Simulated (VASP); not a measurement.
# Nb3Sn: energy above the lowest point against volume scale, fitted and tested on a withheld row

System: Nb3Sn, 6 Nb and 2 Sn in the cell, space group Pm-3n. From the study “Nb3Sn with PBEsol: from relaxation to properties”.

Method: PBEsol; plane waves and PAW (Nb_sv, Sn_d) (VASP 6.6.1). Settings shared by all rows: PAW datasets (Nb_sv, Sn_d), PAW release PBE 64, 4×4×4 k-mesh, ENCUT 400 eV, ISMEAR 1, SIGMA 0.2 eV. Spin-orbit coupling is left out, and with elements this heavy it would split and shift bands near the Fermi level. The k-sampling is coarse for a metal, so the Fermi level, pressures and the shape of the cell carry errors. Modes at Γ alone can't show that the crystal is stable at other wave vectors. No search among competing phases was made, and a listed structure need not be the one stable at ambient conditions. All values are for a static lattice at zero temperature.

Computed values, one withheld:

```tsv
volume scale	energy above the lowest point (meV/atom)
0.94	44.11
0.96	?
0.98	5.54
1	0.00
1.02	2.54
1.04	12.44
1.06	28.61
```

**Question.** Fit the rows given and predict the energy above the lowest point at volume scale = 0.96.

**Law.** Energy against volume follows the Birch–Murnaghan form, which is a polynomial in the Eulerian strain: third order, a cubic in t = (V/1)^(−2/3) − 1. In symbols, E = c0 + c1 t + c2 t² + c3 t³, with energy above the lowest point in meV/atom.

**Fit.** Least squares on 6 rows gives c0 = 0.036726, c1 = 98.6506, c2 = 22396.2 and c3 = 2745.87.

```tsv
volume scale	t	computed	fit	computed − fit
0.94	0.042113	44.11	44.116	-0.006
0.98	0.01356	5.54	5.499	0.041
1	0	0.00	0.037	-0.037
1.02	-0.013115	2.54	2.589	-0.049
1.04	-0.025808	12.44	12.361	0.079
1.06	-0.038101	28.61	28.639	-0.029
```

The slope vanishes at t = -0.002203, so the minimum lies at V = 1 × (1 + t)^(−3/2) = 1.003.

**Prediction.** At volume scale = 0.96, t = 0.027588, so the law predicts 19.862 meV/atom. The computed value is 19.83 meV/atom, 0.032 below the prediction. The row lies between fitted rows, so this is an interpolation. The miss is smaller than the rms residual of the fit, 0.046.

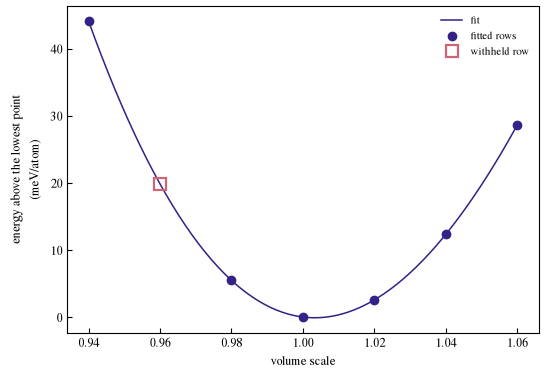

The rows, the fitted law and the withheld row.

Wall times in the study that this comes from, which may hold more runs than are used here (VASP, SCF, PBEsol, Nb3Sn, 8 atoms, k-mesh 4×4×4, cutoff 400 eV): 6 runs, 27 to 30 s each, on 4 MPI ranks of AMD EPYC 7R32 (Zen 2), shared host.

[Lines on the potential files, build, host, timing and source positions are cut from VASP's logs without a mark.]

[Logs are printed without paths, hosts, clocks, repeated set-up lines and the standing remarks that a program may print on its own settings, such as how far it seeks lower states.]

[Hosts, paths, dates, database ids (printed as entryN), source tags and the programs' standing remarks are cut or masked in the printed files.]

[A measured line is paired with the nearest computed mode of its activity, which favours agreement.]

[In band tables of VASP the shares of atoms and orbitals are scaled to a sum of 1 inside the atoms' spheres.]
